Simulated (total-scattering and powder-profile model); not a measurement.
# Lines and peaks in the powder pattern of MnPSe₃

MnPSe₃ in the trigonal space group R3̄, a = 6.400 Å and c = 20.716 Å (computed by DFT). The scan is simulated, not measured: kinematic lines for Cu Kα₁ radiation, an instrument's peak width, crystallites of 60 nm and a microstrain of 0.1 %, a background and counting noise; each point is the mean of four steps.

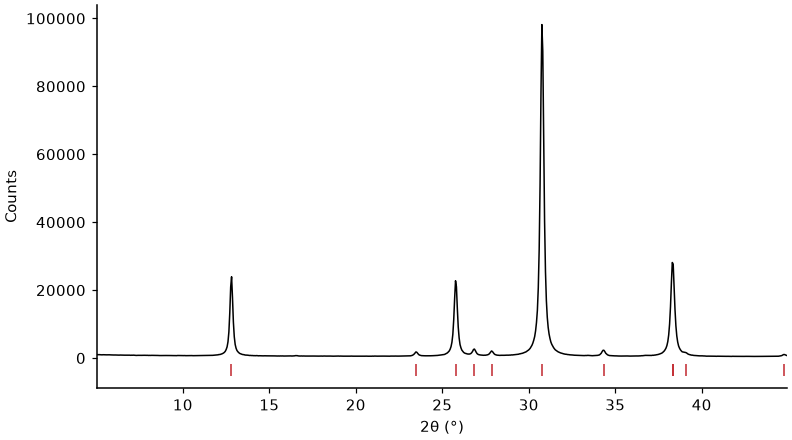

The ticks mark the lines that reach 0.4 % of the strongest; all four that reach 3 % of the strongest form maxima of their own. The highest peak, at 30.77°, is (113) with d = 2.903 Å.
